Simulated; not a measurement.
**Single-point calculation of GaSb3**

- system: GaSb3 (I4/mmm, 4 atoms in the cell)
- method: DFT, PBEsol, plane waves, PAW, PAW set soft_1, no spin polarisation

The structure derives from a Materials Project entry. Some settings of this run were made unusual or wrong on purpose. Figures and captions count atoms from 1; the log counts them from 0 in places.

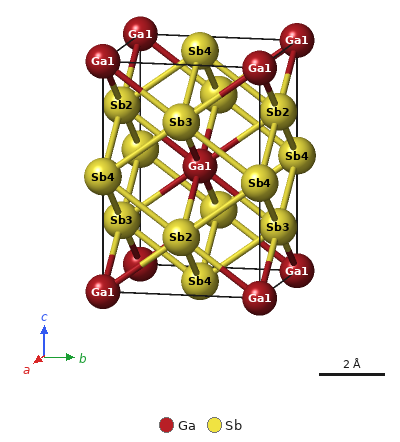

The structure as given in the input (ball-and-stick view of the cell 2 times as large as that of the calculation, set on its symmetry axes, seen at an oblique angle; atoms are numbered from 1 in the order of the input). Near neighbours in the crystal (not all of them lie inside the picture): Ga has 8 Sb at 3.07 Å; Sb has 4 Ga at 3.07 Å and 4 Sb at 3.07 Å; Sb has 8 Sb at 3.07 Å.

What the run reported:

- outcome: converged
- space group (tolerance 0.01 Å): I4/mmm (139)
- electrons treated: 58
- free energy: −22965.8513 eV
- Fermi energy: 15.057 eV
- gap on the k-point mesh: none (metallic)
- pressure: 9.72 GPa
- largest force (length of the vector): under 0.001 eV/Å
- hardware: 2 threads of Arm Neoverse N1, 98 GiB of memory available, shared host
- wall time: 23 s (CPU time 45 s)
- peak memory: 0.5 GiB

This input holds a deliberate fault: fixed occupations whatever the gap (`scf.occupations`). Fixed occupations are valid only where a gap stays open. The program still converged, but the numbers can't be taken as results for the intended system. Notes on the run: filled and empty bands overlap; the PAW datasets were made with another functional.

Input:
```yaml
crystal:
  lattice:
    - [0.0, 3.5152224341, 3.610484962]
    - [3.5152224341, 0.0, 3.610484962]
    - [3.5152224341, 3.5152224341, 0.0]
  atoms:
    - { symbol: Ga, position: [0.0, 0.0, 0.0] }
    - { symbol: Sb, position: [0.25, 0.25, 0.25] }
    - { symbol: Sb, position: [0.75, 0.75, 0.75] }
    - { symbol: Sb, position: [0.5, 0.5, 0.5] }
basis:
  ecutwfc: 420
kpoints:
  mp_grid: { grid: [10, 10, 10] }
hamiltonian:
  xc: pbesol
  pseudopotentials: { kind: paw, paw: { folder: soft_1 } }
scf:
  occupations: { method: fixed }
  max_iter: 50
output:
  forces: true
  eigenvalues: true
  stress: true
```

Launched with:
```bash
dft run input.yaml --threads 2 --pin off --max-ram 4096MiB --backend cpu --events-out ev --progress --plain --runs-dir out
```

What the program printed:
```
Warning: [file] the record states the generating functional pbe (its physics header spells it `PBE`), which answers neither for hamiltonian.xc's functional nor for the pbesol family's — results may be inconsistent (PPs are generated against a specific XC)
Warning: [file] the record states the generating functional pbe (its physics header spells it `PBE`), which answers neither for hamiltonian.xc's functional nor for the pbesol family's — results may be inconsistent (PPs are generated against a specific XC)
Engine: dft, aarch64-unknown-linux-gnu
Pseudopotentials: kind: paw
Pseudopotential: Ga, paw, valence charge 13, recommended cutoff 420 eV (normal), [file]
Pseudopotential: Sb, paw, valence charge 15, recommended cutoff 420 eV (normal), [file]
Functional definition: PBEsol
  exchange = pbesol_x
  correlation = pbesol_c
Crystal: 4 atoms, lattice volume = 89.228 Å³
Basis set: ecut = 420 eV, 1745 PW (Γ), exchange–correlation on 72×72×72 points (8 copies of the dense FFT grid, shifted against one another)
Bands: 35, of which v1, the nominal top of the filled ones, is band 29 counted from 1 (28 counted from 0)
Symmetry: 16 space group operations
Space group: I4/mmm (ITA 139), of the structure as read, at distance tolerance 4.5e-5 Å
k-points: 102 of 1000
Non-local potential: Ga, projectors of the file, l = 0: 2, l = 1: 2, l = 2: 3, l = 3: 1
Non-local potential: Sb, projectors of the file, l = 0: 2, l = 1: 2, l = 2: 2, l = 3: 1
PAW form: soft (Blöchl's): semilocal exchange-correlation on the pseudo side does not see the compensation charge
PAW frozen core: Ga, regenerated for the run's functional, and the local potential with it (the file was generated under x = pbe(κ = 0.804, μ = 0.2195149727645171), c = pbe(β = 0.06672455060314922))
PAW frozen core: Sb, regenerated for the run's functional, and the local potential with it (the file was generated under x = pbe(κ = 0.804, μ = 0.2195149727645171), c = pbe(β = 0.06672455060314922))
PAW one-centre angular grid: Ga, 590 points (default); XC on 64 Gauss nodes
PAW one-centre angular grid: Sb, 590 points (default); XC on 64 Gauss nodes
Initial density: superposition of atomic densities (chi_scale 0.1, normalization cell, long waves kept (reshape's long-wave potential 0.00 eV rms))
Initial wavefunctions: pseudopotential atomic-orbital guess
Functional: x = pbesol(κ = 0.804, μ = 0.12345679012345678), c = pbesol(β = 0.046)
SCF iter   1: F=—  HF=-22965.993137 eV  |F-HF|=—  |Δ(HF+E_count)|=         —  Δρ=1.84e-2  dr2=4.07e-1  ethr=3.10e-3  ⟨swp⟩=4.8  Hψ=12255  notcnv=0  defer=365
preconditioner: auto → Resta (q_TF=auto, 2.539 Å⁻¹)  ε∞=4.2  [insulator: Δε(μ)=0.002 eV  Ē_g=11.588 eV  n_scr=26 (ndim 8)  ℏωp=20.8 eV  f_vac=0.000  ε∞_Penn≈4.2]
SCF iter   2: F=—  HF=-22965.880476 eV  |F-HF|=—  |Δ(HF+E_count)|=   1.13e-1  Δρ=8.60e-3  dr2=7.67e-2  ethr=7.01e-4  ⟨swp⟩=2.8  Hψ=5834  notcnv=0  defer=402
SCF iter   3: F=—  HF=-22965.855627 eV  |F-HF|=—  |Δ(HF+E_count)|=   2.48e-2  Δρ=3.30e-3  dr2=6.31e-3  ethr=1.32e-4  ⟨swp⟩=2.5  Hψ=5089  notcnv=0  defer=405
SCF iter   4: F=—  HF=-22965.851361 eV  |F-HF|=—  |Δ(HF+E_count)|=   4.27e-3  Δρ=9.52e-4  dr2=6.16e-4  ethr=1.09e-5  ⟨swp⟩=2.4  Hψ=5078  notcnv=0  defer=406
SCF iter   5: F=—  HF=-22965.851350 eV  |F-HF|=—  |Δ(HF+E_count)|=   1.15e-5  Δρ=2.78e-4  dr2=4.70e-5  ethr=1.06e-6  ⟨swp⟩=2.0  Hψ=4711  notcnv=0  defer=405
SCF iter   6: F=—  HF=-22965.851337 eV  |F-HF|=—  |Δ(HF+E_count)|=   1.27e-5  Δρ=3.87e-5  dr2=1.37e-6  ethr=8.10e-8  ⟨swp⟩=3.0  Hψ=5991  notcnv=0  defer=180
SCF iter   7: F=—  HF=-22965.851337 eV  |F-HF|=—  |Δ(HF+E_count)|=   1.37e-7  Δρ=1.22e-5  dr2=4.22e-8  ethr=1.72e-10  ⟨swp⟩=10.1  Hψ=21754  notcnv=0
SCF iter   8: F=-22965.851337 eV  HF=-22965.851337 eV  |F-HF|=4.21e-9  |Δ(HF+E_count)|=   1.84e-7  Δρ=2.85e-6  dr2=5.94e-9  ethr=7.27e-11  ⟨swp⟩=4.3  Hψ=11669  notcnv=0
WARN: a fill by count may have filled part of one level: at k-index 69 the highest filled band, 12.153649 eV, and the lowest empty band, 12.153649 eV, stand 0.000e0 eV apart, within the solve's uncertainty, 3.162e-4 eV. If they are one level, whatever splits it, however little, can move the result. A smearing (`scf.occupations.method` with a `width`) well over the split that the run's distortions make, where the deck can take one, can fill the level evenly. On an open shell (a free atom, a radical) an even fill, a smearing's or one that the run's symmetry operations hold, can lie tenths of an eV above a state that splits the level, and an energy difference taken against it is then off by as much. To look for that state on an open shell, re-run with `crystal.symmetry.detect: false`, without `crystal.symmetry.time_reversal: true` (on a non-collinear deck from a starting moment too), where the deck allows it, and compare the energies; that run can end on one of several states, or fail to converge. If the gap is true, a tighter SCF threshold (`scf.convergence.dr2_threshold`, or `saddle.dr2_threshold`, `phonons.dr2_threshold` by `fd` or `hamiltonian.hubbard.lr.dr2_threshold` where that key governs the SCF) lowers that uncertainty; where it stays it is the eigensolver's: a larger `scf.n_extra_bands` or, on support functions, `scf.eigensolver.kind: davidson` lowers it. See `scf.occupations.method`, Limitations, in the input reference
SCF 1 converged in 8 iterations: F = -22965.851337 eV  dr2 = 5.94e-9
  greatest PAW one-centre occupation: 0.996 electrons in one spin orbital (limit 2), on the Sb atom at site 3 (counted from 0), in its partial waves of l = 2
SCF converged after 8 iterations
Free energy (F): -22965.851337 eV
Harris-Foulkes:  -22965.851337 eV  (|F-HF|=4.21e-9)
Internal energy: -22965.851337 eV  (E = F + TS)
E sigma→0 (E₀):  -22965.851337 eV
Fermi energy:    15.057402 eV
--- Per-component energies (eV) ---
  E_band       = -355.777728
  E_kinetic    = 608.213476
  E_local      = -5194.889828  (includes V_loc(G=0)·N_el)
  E_nonlocal   = 1076.193315
  E_hartree    = 2474.846800
  E_xc         = -363.283268
  E_vxc        = -335.624064  (∫ρ·V_xc dr)
  E_paw        = -15344.595883  (= ΣΔE_a)
  E_vpaw       = -1459.363671  (= ΣTr[D̂ρ^β])
  E_aug_tail   = 0.000194  (compensation charges beyond the density's cutoff)
  E_ewald      = -6224.194689
  E_core_change = 1.858544  (= ΣΔE_core)
  E_smearing   = -0.000000  (= −TS)
  E_closure    = -0.000000  (closes the sum)
  Σ components = -22965.851337   (vs F -22965.851337, Δ=0.00e0)
--- Forces (eV/Å), atoms counted from 1 ---
  atom   1  Ga    -0.00000000     0.00000000     0.00000000
  atom   2  Sb    -0.00000000     0.00000000     0.00000000
  atom   3  Sb     0.00000000     0.00000000     0.00000000
  atom   4  Sb     0.00000000     0.00000000     0.00000000
  max |Σ_I F_I| component: 4.89e-29 eV/Å
--- Stress (GPa, compression-positive) ---
        9.505506       0.000000       0.000000
        0.000000       9.505506       0.000000
        0.000000       0.000000      10.163664
  P = ⅓ Tr σ = 9.7249 GPa (97.249 kbar)
--- Band table (eV; the first three rows and the last of 102) ---
  k-point 0: bands = ["-16.1343", "-16.1313", "-16.1313", "-16.1235", "-16.1166", "-15.8402", "-15.8351", "-15.8250", "-15.8250", "-15.8229", "-15.7915", "-15.7834", "-15.7834", "-15.7763", "-15.7708", "-1.8298", "-1.8234", "-1.8234", "-1.8099", "-1.8004", "-0.4439", "5.7917", "6.9074", "10.1120", "10.1120", "10.2977", "10.3033", "10.3746", "10.3746", "10.6092", "11.9718", "12.3075", "12.3075", "16.3589", "16.5940"]
  k-point 1: bands = ["-16.1347", "-16.1320", "-16.1312", "-16.1229", "-16.1160", "-15.8392", "-15.8335", "-15.8237", "-15.8234", "-15.8219", "-15.7927", "-15.7853", "-15.7841", "-15.7776", "-15.7721", "-1.8298", "-1.8239", "-1.8229", "-1.8101", "-1.8006", "-0.3544", "5.6097", "6.6452", "9.5287", "9.7382", "9.7607", "10.0469", "10.7732", "10.7938", "11.6680", "12.0866", "12.2034", "13.0534", "16.7370", "16.9926"]
  k-point 2: bands = ["-16.1359", "-16.1337", "-16.1307", "-16.1214", "-16.1145", "-15.8360", "-15.8293", "-15.8204", "-15.8195", "-15.8183", "-15.7972", "-15.7893", "-15.7868", "-15.7810", "-15.7759", "-1.8308", "-1.8244", "-1.8219", "-1.8106", "-1.8010", "-0.0869", "4.9699", "6.1625", "9.0072", "9.3951", "9.3964", "9.9865", "10.7760", "10.9337", "12.4053", "12.5145", "13.3534", "14.6190", "17.7131", "18.0084"]
  k-point 101: bands = ["-16.1417", "-16.1417", "-16.1263", "-16.1138", "-16.1125", "-15.8484", "-15.8324", "-15.8101", "-15.8101", "-15.8049", "-15.8026", "-15.7975", "-15.7839", "-15.7839", "-15.7769", "-1.8452", "-1.8142", "-1.8142", "-1.8115", "-1.8087", "2.2089", "2.5414", "4.5231", "6.6716", "7.1863", "7.1863", "14.5433", "14.5901", "14.5901", "15.0262", "15.3439", "15.3439", "15.5403", "17.1276", "18.2750"]
```
